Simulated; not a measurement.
**Polarisability and absorbance of two-dimensional Te2Pd (model structure)**

A sheet has no bulk dielectric constant, so the results for Te2Pd (model structure) are given per area. The cell was made here by substitution or stacking, whether or not such a phase is known.

Main program and level: unnamed code; DFT, PBE, plane-wave PAW, default files, scalar-relativistic, independent-particle optical response without local fields.

## 1. Starting point

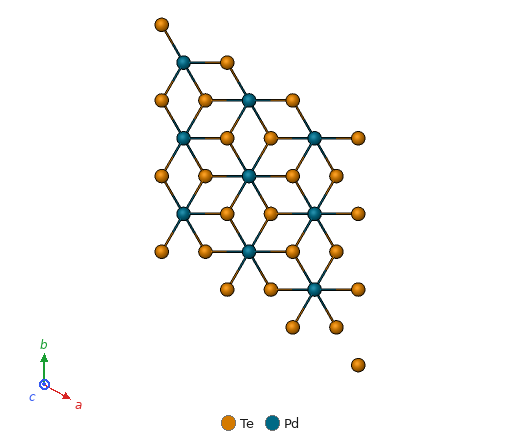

Start, viewed from above; tellurium orange, palladium blue. 3×3×1 cells are drawn. Bonds to atoms that aren't drawn are left out. Some periodic images of atoms are drawn too.

The cell holds 3 atoms: 2 Te and 1 Pd. Cell: a = 3.991 Å, b = 3.991 Å, c = 29.276 Å, α = 90.0°, β = 90.0°, γ = 120.0°. All Ni replaced by Pd in a single layer of NiTe2. Vacuum lies along c. The height across the vacuum is the one that the program set for its solve, not the one typed.

## 2. Relaxation

The structure was built or cut out here, so it is relaxed before any spectrum is computed.

This step: DFT, PBE, plane-wave PAW, default files, scalar-relativistic, relaxation.

The input, input.yaml:

```yaml
crystal:
  lattice:
    - [3.99130875, 0.0, 0.0]
    - [-1.99565438, 3.45657477, 0.0]
    - [0.0, 0.0, 18.6485]
  atoms:
    - { symbol: Te, position: [0.0, 0.0, 0.57340769] }
    - { symbol: Te, position: [0.66666667, 0.33333333, 0.42659231] }
    - { symbol: Pd, position: [0.33333333, 0.66666667, 0.5] }
  periodic: [true, true, false]
kpoints:
  mp_grid: { grid: [8, 8, 1] }
scf:
  occupations: { method: fermi_dirac, width: 0.05 }
hamiltonian:
  xc: pbe
  pseudopotentials: { kind: paw }
output:
  forces: true
  stress: true
relax:
  f_tol: 0.02
  max_steps: 50
  cell: {}
```

The run is started by

```console
dft run input.yaml --threads 4 --pin off --max-ram 8192MiB --backend cpu --events-out ev --progress --plain --runs-dir out
```

Numbers of over 12 decimals in the logs are rounded to 6 here.

The log of the run:

```text
Warning: crystal.periodic: the lattice vector that does not repeat stood 0.000° off the slab's normal, 18.648 Å along it as the deck builds it. The run solves the slab on a vector along the normal, 29.276 Å long, with every atom where it was (on the deck's vector they left 15.91 Å outside them, and the widest stretch free of ions among them is 1.37 Å). A fractional position that the run reports is one of the run's ce [...]
crystal.periodic: the lattice vector that does not repeat stood 0.000° off the slab's normal, 18.648 Å along it as the deck builds it. The run solves the slab on a vector along the normal, 29.276 Å long, with every atom where it was (on the deck's vector they left 15.91 Å outside them, and the widest stretch free of ions among them is 1.37 Å). A fractional position that the run reports is one of the run's cell, which [...]
Engine: dft, x86_64-unknown-linux-gnu
Pseudopotentials: kind: paw
Pseudopotential: Te, paw, valence charge 16, recommended cutoff 420 eV (normal), Te.paw
Pseudopotential: Pd, paw, valence charge 18, recommended cutoff 420 eV (normal), Pd.paw
Functional definition: PBE
  parameter kappa = 0.804
  parameter beta = 0.066725
  exchange = pbe_x(kappa = kappa, mu = beta*pi^2/3)
  correlation = pbe_c(beta = beta)
Crystal: 3 atoms, lattice volume = 403.896 Å³
Basis set: ecut = 420 eV, 7981 PW (Γ), exchange–correlation on 54×54×400 points (8 copies of the dense FFT grid, shifted against one another)
Bands: 30, of which v1, the nominal top of the filled ones, is band 25 counted from 1 (24 counted from 0)
Symmetry: 12 space group operations
Space group: P-3m1 (ITA 164), of the structure as read, at distance tolerance 7.4e-5 Å
k-points: 10 of 64
Non-local potential: Te, projectors of the file, l = 0: 2, l = 1: 2, l = 2: 2, l = 3: 2
Non-local potential: Pd, projectors of the file, l = 0: 2, l = 1: 2, l = 2: 2, l = 3: 1
PAW form: soft (Blöchl's): semilocal exchange-correlation on the pseudo side does not see the compensation charge
PAW one-centre angular grid: Te, 590 points (default); XC on 64 Gauss nodes
PAW one-centre angular grid: Pd, 590 points (default); XC on 64 Gauss nodes
Initial density: superposition of atomic densities (neutral atoms: chi_scale 0, normalization atom), corrected by the library's trained network
Initial wavefunctions: pseudopotential atomic-orbital guess
Functional: x = pbe(κ = 0.804, μ = 0.219515), c = pbe(β = 0.066725)
SCF iter   1: F=—  HF=-20933.487327 eV  |F-HF|=—  |Δ(HF+E_count)|=         —  Δρ=1.85e-3  dr2=2.21e-2  ethr=1.77e-3  ⟨swp⟩=17.2  Hψ=2277  notcnv=0
preconditioner: auto → LDOS  [insulator: Δε(μ)=0.319 eV  Ē_g=8.159 eV  σ=0.050 eV  W_gap=0.90  n_scr=46 (ndim 8)  ℏωp=8.7 eV  f_vac=0.770  D(μ)=0.21/eV (n_scr^D=2)  ε∞_Penn≈2.1  β→1.0]
SCF iter   2: F=—  HF=-20933.491525 eV  |F-HF|=—  |Δ(HF+E_count)|=   4.20e-3  Δρ=2.95e-3  dr2=5.88e-2  ethr=4.42e-5  ⟨swp⟩=3.9  Hψ=868  notcnv=0  defer=1
SCF iter   3: F=—  HF=-20933.483590 eV  |F-HF|=—  |Δ(HF+E_count)|=   7.94e-3  Δρ=2.31e-4  dr2=1.85e-4  ethr=4.42e-5  ⟨swp⟩=3.7  Hψ=628  notcnv=0  defer=1
SCF iter   4: F=—  HF=-20933.483571 eV  |F-HF|=—  |Δ(HF+E_count)|=   1.86e-5  Δρ=6.87e-5  dr2=1.80e-5  ethr=3.70e-7  ⟨swp⟩=3.8  Hψ=743  notcnv=0  defer=1
SCF iter   5: F=—  HF=-20933.483535 eV  |F-HF|=—  |Δ(HF+E_count)|=   3.62e-5  Δρ=2.30e-5  dr2=3.50e-6  ethr=3.60e-8  ⟨swp⟩=2.9  Hψ=614  notcnv=0  defer=1
SCF iter   6: F=-20933.483535 eV  HF=-20933.483534 eV  |F-HF|=2.32e-7  |Δ(HF+E_count)|=   7.75e-7  Δρ=3.02e-6  dr2=3.33e-8  ethr=2.00e-10  ⟨swp⟩=6.6  Hψ=1804  notcnv=0
SCF 1 converged in 6 iterations: F = -20933.483535 eV  dr2 = 3.33e-8
  greatest PAW one-centre occupation: 0.999 electrons in one spin orbital (limit 2), on the Pd atom at site 2 (counted from 0), in its partial waves of l = 0
relax step   1: F+E_penalty+E_count = -20933.48353457 eV  Δ(F+E_penalty+E_count) = +0.000e0 eV  max|allowed force component| = 2.756e-1 eV/Å  Δτ_max = 0.0000 Å  P = +1.292 N/m  Ω = 403.896 Å³  fix = [c, alpha, beta]  reactions: c +0.000 N/m  (6 SCF iters, dr2 threshold 1.00e-7 eV, accepted)
Crystal: 3 atoms, lattice volume = 408.604 Å³
Basis set: ecut = 420 eV, 8029 PW (Γ), exchange–correlation on 54×54×400 points (8 copies of the dense FFT grid, shifted against one another)
Initial density: handed on by an earlier stage of this run
Initial wavefunctions: those handed on with the density
iter 1 solved again at ethr=2.37e-5 eV; its pass at ethr=3.10e-3 eV (dr2=1.18e-2 eV) is discarded
SCF iter   1: F=—  HF=-20933.453774 eV  |F-HF|=—  |Δ(HF+E_count)|=         —  Δρ=2.13e-3  dr2=1.64e-2  ethr=2.37e-5  ⟨swp⟩=2.9  Hψ=2016  notcnv=0
eigensolver tolerance schedule calibrated: the retry pair's looser diagonalisation under-reported the residual by θ = 0.28 (0.13/decade); ethr = c·dr2/N_el runs at the constant in force after the calibration composes with the one it found (an armed cap, an earlier calibration), c = 5.8e-2
preconditioner: auto → LDOS  [insulator: Δε(μ)=0.207 eV  Ē_g=7.911 eV  σ=0.050 eV  W_gap=0.54  n_scr=58 (ndim 8)  ℏωp=8.6 eV  f_vac=0.762  D(μ)=1.04/eV (n_scr^D=6)  ε∞_Penn≈2.2  β→1.0]
SCF iter   2: F=—  HF=-20933.455490 eV  |F-HF|=—  |Δ(HF+E_count)|=   1.72e-3  Δρ=1.84e-3  dr2=2.59e-2  ethr=1.91e-5  ⟨swp⟩=3.9  Hψ=728  notcnv=0  defer=1
SCF iter   3: F=—  HF=-20933.452314 eV  |F-HF|=—  |Δ(HF+E_count)|=   3.18e-3  Δρ=3.87e-4  dr2=8.02e-4  ethr=1.91e-5  ⟨swp⟩=4.0  Hψ=770  notcnv=0
SCF iter   4: F=—  HF=-20933.452294 eV  |F-HF|=—  |Δ(HF+E_count)|=   1.91e-5  Δρ=5.08e-5  dr2=1.19e-5  ethr=9.37e-7  ⟨swp⟩=4.0  Hψ=732  notcnv=0
SCF iter   5: F=—  HF=-20933.452279 eV  |F-HF|=—  |Δ(HF+E_count)|=   1.59e-5  Δρ=1.69e-5  dr2=1.23e-6  ethr=1.39e-8  ⟨swp⟩=3.3  Hψ=675  notcnv=0
SCF iter   6: F=-20933.452280 eV  HF=-20933.452280 eV  |F-HF|=9.05e-8  |Δ(HF+E_count)|=   1.31e-6  Δρ=6.36e-6  dr2=2.40e-7  ethr=3.50e-10  ⟨swp⟩=7.4  Hψ=1413  notcnv=0
SCF 2 converged in 6 iterations: F = -20933.452280 eV  dr2 = 2.40e-7
relax step   2: F+E_penalty+E_count = -20933.45227977 eV  Δ(F+E_penalty+E_count) = +3.125e-2 eV  max|allowed force component| = 5.521e-1 eV/Å  Δτ_max = 0.0937 Å  P = -1.376 N/m  Ω = 408.604 Å³  energy of the carried Pulay correction = -2.074e-4 eV  fix = [c, alpha, beta]  (6 SCF iters, dr2 threshold 3.00e-7 eV, rejected (line search))
Crystal: 3 atoms, lattice volume = 408.730 Å³
iter 1 solved again at ethr=1.23e-5 eV; its pass at ethr=3.10e-3 eV (dr2=6.15e-3 eV) is discarded
SCF iter   1: F=—  HF=-20933.496079 eV  |F-HF|=—  |Δ(HF+E_count)|=         —  Δρ=1.47e-3  dr2=4.77e-3  ethr=1.23e-5  ⟨swp⟩=2.8  Hψ=1821  notcnv=0
preconditioner: auto → LDOS  [insulator: Δε(μ)=0.271 eV  Ē_g=8.076 eV  σ=0.050 eV  W_gap=0.84  n_scr=58 (ndim 8)  ℏωp=8.6 eV  f_vac=0.768  D(μ)=0.32/eV (n_scr^D=2)  ε∞_Penn≈2.1  β→1.0]
SCF iter   2: F=—  HF=-20933.496379 eV  |F-HF|=—  |Δ(HF+E_count)|=   3.00e-4  Δρ=7.61e-4  dr2=4.93e-3  ethr=9.54e-6  ⟨swp⟩=3.3  Hψ=759  notcnv=0
SCF iter   3: F=—  HF=-20933.495652 eV  |F-HF|=—  |Δ(HF+E_count)|=   7.27e-4  Δρ=3.64e-4  dr2=1.02e-3  ethr=9.54e-6  ⟨swp⟩=4.0  Hψ=683  notcnv=0
SCF iter   4: F=—  HF=-20933.495563 eV  |F-HF|=—  |Δ(HF+E_count)|=   8.89e-5  Δρ=7.21e-5  dr2=5.29e-5  ethr=2.04e-6  ⟨swp⟩=2.5  Hψ=459  notcnv=0
SCF iter   5: F=—  HF=-20933.495548 eV  |F-HF|=—  |Δ(HF+E_count)|=   1.51e-5  Δρ=3.80e-5  dr2=7.47e-6  ethr=1.06e-7  ⟨swp⟩=3.4  Hψ=608  notcnv=0
SCF iter   6: F=—  HF=-20933.495553 eV  |F-HF|=—  |Δ(HF+E_count)|=   4.81e-6  Δρ=6.27e-6  dr2=2.69e-7  ethr=1.49e-8  ⟨swp⟩=2.9  Hψ=490  notcnv=0
SCF iter   7: F=—  HF=-20933.495526 eV  |F-HF|=—  |Δ(HF+E_count)|=   2.71e-5  Δρ=1.02e-6  dr2=3.09e-9  ethr=5.37e-10  ⟨swp⟩=3.4  Hψ=584  notcnv=0
SCF iter   8: F=—  HF=-20933.495526 eV  |F-HF|=—  |Δ(HF+E_count)|=   1.37e-8  Δρ=2.43e-7  dr2=1.85e-10  ethr=6.19e-12  ⟨swp⟩=3.8  Hψ=694  notcnv=0
SCF iter   9: F=-20933.495526 eV  HF=-20933.495526 eV  |F-HF|=9.17e-10  |Δ(HF+E_count)|=   5.33e-9  Δρ=5.35e-8  dr2=1.11e-11  ethr=1.00e-12  ⟨swp⟩=10.2  Hψ=1848  notcnv=0
SCF 3 converged in 9 iterations: F = -20933.495526 eV  dr2 = 1.11e-11
relax step   3: F+E_penalty+E_count = -20933.49552569 eV  Δ(F+E_penalty+E_count) = -1.199e-2 eV  max|allowed force component| = 3.573e-2 eV/Å  Δτ_max = 0.0224 Å  P = +0.080 N/m  Ω = 408.730 Å³  energy of the carried Pulay correction = -2.129e-4 eV  fix = [c, alpha, beta]  reactions: c +0.000 N/m  (9 SCF iters, accepted)
[...]
relax step   4: F+E_penalty+E_count = -20933.49599294 eV  Δ(F+E_penalty+E_count) = -4.673e-4 eV  max|allowed force component| = 9.526e-3 eV/Å  Δτ_max = 0.0075 Å  P = +0.040 N/m  Ω = 410.241 Å³  energy of the carried Pulay correction = -2.789e-4 eV  fix = [c, alpha, beta]  reactions: c +0.000 N/m  (5 SCF iters, dr2 threshold 7.98e-8 eV, accepted)
Initial wavefunctions: pseudopotential atomic-orbital guess (no wavefunctions were taken with the density)
iter 1 solved again at ethr=1.76e-6 eV; its pass at ethr=3.10e-3 eV (dr2=8.80e-4 eV) is discarded
SCF iter   1: F=—  HF=-20933.492481 eV  |F-HF|=—  |Δ(HF+E_count)|=         —  Δρ=1.01e-4  dr2=1.18e-6  ethr=1.76e-6  ⟨swp⟩=5.2  Hψ=3096  notcnv=0
eigensolver tolerance schedule: the retry pair's looser diagonalisation over-reported the residual by 745.92 of it (diagonalisation noise at 0.74 of the residual, at the tolerance the schedule requests for it); recorded, not acted on — ethr = c·dr2/N_el stays at c = 1.0e-1
preconditioner: auto → LDOS  [insulator: Δε(μ)=0.302 eV  Ē_g=8.070 eV  σ=0.050 eV  W_gap=0.88  n_scr=58 (ndim 8)  ℏωp=8.6 eV  f_vac=0.768  D(μ)=0.26/eV (n_scr^D=2)  ε∞_Penn≈2.1  β→1.0]
SCF iter   2: F=—  HF=-20933.496251 eV  |F-HF|=—  |Δ(HF+E_count)|=   3.77e-3  Δρ=1.19e-5  dr2=5.77e-7  ethr=2.36e-9  ⟨swp⟩=4.6  Hψ=984  notcnv=0
SCF iter   3: F=—  HF=-20933.496225 eV  |F-HF|=—  |Δ(HF+E_count)|=   2.66e-5  Δρ=6.94e-6  dr2=1.99e-7  ethr=1.15e-9  ⟨swp⟩=2.8  Hψ=617  notcnv=0
SCF iter   4: F=—  HF=-20933.496244 eV  |F-HF|=—  |Δ(HF+E_count)|=   1.91e-5  Δρ=2.30e-6  dr2=1.66e-8  ethr=3.97e-10  ⟨swp⟩=3.3  Hψ=581  notcnv=0
SCF iter   5: F=—  HF=-20933.496249 eV  |F-HF|=—  |Δ(HF+E_count)|=   5.49e-6  Δρ=6.36e-7  dr2=1.30e-9  ethr=3.33e-11  ⟨swp⟩=4.1  Hψ=683  notcnv=0
SCF iter   6: F=—  HF=-20933.496250 eV  |F-HF|=—  |Δ(HF+E_count)|=   1.09e-6  Δρ=1.60e-7  dr2=8.56e-11  ethr=2.60e-12  ⟨swp⟩=3.0  Hψ=603  notcnv=0
SCF iter   7: F=-20933.496251 eV  HF=-20933.496251 eV  |F-HF|=2.78e-8  |Δ(HF+E_count)|=   1.59e-7  Δρ=4.12e-8  dr2=6.27e-12  ethr=1.00e-12  ⟨swp⟩=10.3  Hψ=1839  notcnv=0
SCF 5 converged in 7 iterations: F = -20933.496251 eV  dr2 = 6.27e-12
relax step   5: F+E_penalty+E_count = -20933.49625065 eV  Δ(F+E_penalty+E_count) = -2.577e-4 eV  max|allowed force component| = 9.572e-3 eV/Å  Δτ_max = 0.0000 Å  P = +0.039 N/m  Ω = 410.241 Å³  fix = [c, alpha, beta]  reactions: c +0.000 N/m  stress off target by 3.86e-2 N/m on what of the cell is left free  SCF on the basis re-selected at this cell (its energy is not comparable with the rows above)  (7 SCF iters)
basis re-selected at this cell: Δ(F+E_penalty+E_count) = -2.577e-4 eV, ΔP = -0.001 N/m vs the last step (what re-selecting the basis moved, of the pressure what is left beyond the Pulay correction that the steps carried, after the strain that the cell walked since its last selection, with what the two solves' SCF thresholds leave and, on support functions, any second-order correction that the steps lacked; it is no m [...]
SCF converged after 7 iterations
Free energy (F): -20933.496251 eV
Harris-Foulkes:  -20933.496251 eV  (|F-HF|=2.78e-8)
Internal energy: -20933.493331 eV  (E = F + TS)
E sigma→0 (E₀):  -20933.494791 eV
Entropy (-TS):   -0.002920 eV (-0.973 meV/atom)
Fermi energy:    -4.500444 eV
--- Per-component energies (eV) ---
  E_band       = -1549.725006
  E_kinetic    = 873.282000
  E_local      = -100480.687347  (includes V_loc(G=0)·N_el)
  E_nonlocal   = -404.566763
  E_hartree    = 49985.217255
  E_xc         = -416.689520
  E_vxc        = -419.104177  (∫ρ·V_xc dr)
  E_paw        = -13074.678202  (= ΣΔE_a)
  E_vpaw       = -1089.083762  (= ΣTr[D̂ρ^β])
  E_aug_tail   = -0.000166  (compensation charges beyond the density's cutoff)
  E_ewald      = 42584.629412
  E_smearing   = -0.002920  (= −TS)
  E_closure    = -0.000000  (closes the sum)
  Σ components = -20933.496251   (vs F -20933.496251, Δ=0.00e0)
--- Forces (eV/Å), atoms counted from 1 ---
  atom   1  Te    -0.00000000    -0.00000000    -0.00957186
  atom   2  Te     0.00000000     0.00000000     0.00957186
  atom   3  Pd     0.00000000    -0.00000000     0.00000000
  max |Σ_I F_I| component: 7.23e-20 eV/Å
--- 2D stress c σ (N/m, compression-positive) ---
        0.038611      -0.000000      -0.000000
       -0.000000       0.038611      -0.000000
       -0.000000      -0.000000       0.000000
  P = ½ c Tr σ = 0.0386 N/m
--- Relaxed structure (4 steps of the walk, 3 accepted, 1 SCFs on fresh bases) ---
  F+E_penalty+E_count = -20933.49625065 eV   max|allowed force component| = 9.572e-3 eV/Å   (the final SCF, on the basis selected at the relaxed cell)
  cell:  # Å, volume = 410.2410 Å³
    - [4.022537, 2.909337350347879e-9, 0]
    - [-2.011268, 3.483619, 0]
    - [0, 0, 29.27577322786]
  atoms:
    - { symbol: Te, position: [0, 0, 0.365768] }
    - { symbol: Te, position: [0.666667, 0.333333, 0.271226] }
    - { symbol: Pd, position: [0.333333, 0.666667, 0.318497] }
```

It took 14 s on 4 threads of Intel Xeon Platinum 8259CL at 2.50GHz (Skylake/Cascade Lake), shared host; peak memory 0.81 GiB; 49 s of CPU time.

With the open boundary the program solves in a cell lengthened to 29.3 Å along the normal; volumes below are of that cell.

Relaxation path:

| step | energy less that of the first step (eV) | largest force component (eV/Å) | volume (Å³) |
| --- | --- | --- | --- |
| 1 | 0.0000 | 0.2756 | 403.90 |
| 2 | 0.0313 | 0.5521 | 408.60 |
| 3 | -0.0120 | 0.0357 | 408.73 |
| 4 | -0.0125 | 0.0095 | 410.24 |
| 5* | -0.0127 | 0.0096 | 410.24 |

Relaxation steps marked * repeat the geometry before them on a plane-wave basis chosen anew for their cell, so energy and pressure can jump there. Relaxation step 2 was tried and not accepted.

Forces are held to the 12 operations that the run works with; a distortion that breaks them can't arise in this run.

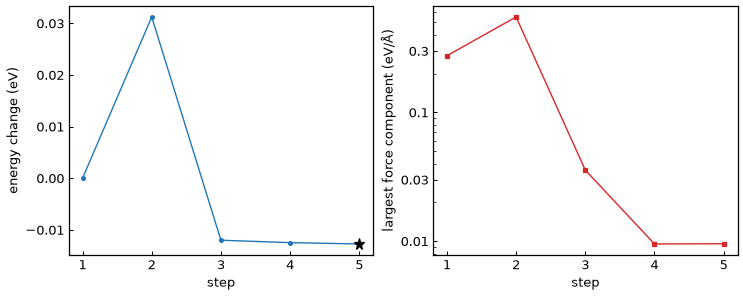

Energy and largest force along the relaxation. Stars mark steps on a basis chosen anew.

| cell as run | before | after | change |
| --- | --- | --- | --- |
| a (Å) | 3.991 | 4.023 | +0.8 % |
| b (Å) | 3.991 | 4.023 | +0.8 % |

The atoms that moved most (Å, along periodic axes as changes of fractional coordinates times the final cell, across vacuum about the mean position):

| atom | dx | dy | dz | length |
| --- | --- | --- | --- | --- |
| Te2 | 0.000 | 0.000 | -0.015 | 0.015 |
| Te1 | 0.000 | 0.000 | 0.015 | 0.015 |

The relaxed structure:

```xyz
3
Lattice="4.0225 0.0000 0.0000 -2.0113 3.4836 0.0000 0.0000 0.0000 29.2758" Properties=species:S:1:pos:R:3
Te    0.0000    0.0000   10.7081
Te    2.0113    1.1612    7.9404
Pd    0.0000    2.3224    9.3243
```

The relaxation ends with a largest force component of 0.0096 eV/Å.

[end of part 1 of 2]

[Logs are printed without paths, hosts, clocks, repeated set-up lines and the standing remarks that a program may print on its own settings, such as how far it seeks lower states.]

[Hosts, paths, dates, database ids (printed as entryN), source tags and the programs' standing remarks are cut or masked in the printed files.]
